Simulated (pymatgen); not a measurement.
# Two forms of Mn₅Ge₂ told apart by their powder lines

Mn₅Ge₂ is shown here in two structures: orthorhombic Ibam with a = 5.975 Å, b = 11.467 Å and c = 5.308 Å, and hexagonal P6₃cm with a = 6.957 Å and c = 12.588 Å; both cells were computed by DFT. Both are simulations from the crystal structure: Cu Kα radiation (1.5418 Å), from 1° to 40°, kinematic theory, a B factor of 0.9 Å². Lines under 1 % of the strongest are left out.

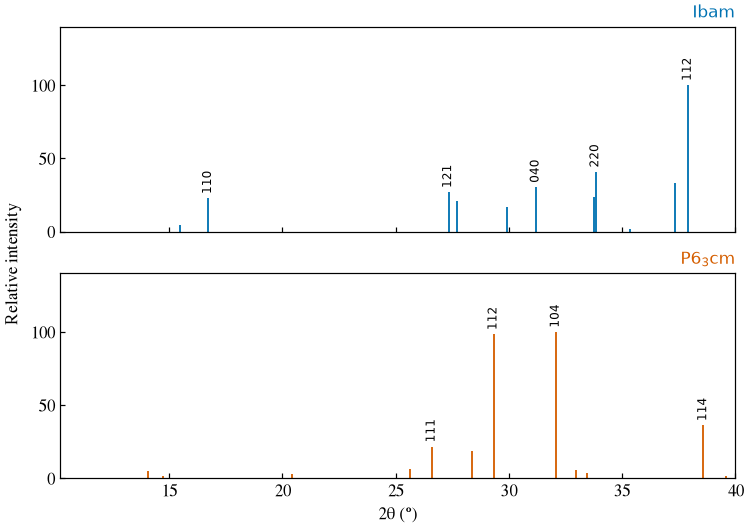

A line at 37.92° (100 %) points to Ibam: P6₃cm has none within 0.6° of it. A line at 32.09° (100 %) points to P6₃cm: Ibam has none within 0.6° of it. The Ibam form takes 13.0 Å³ an atom, the P6₃cm form 12.6 Å³. The simulation doesn't tell which of the two is stable.

What the underlying runs cost (pymatgen, X-ray powder pattern, Mn5Ge2): 2 runs, 1.3 to 1.4 s each, on 1 thread of Arm Neoverse V2, shared host.
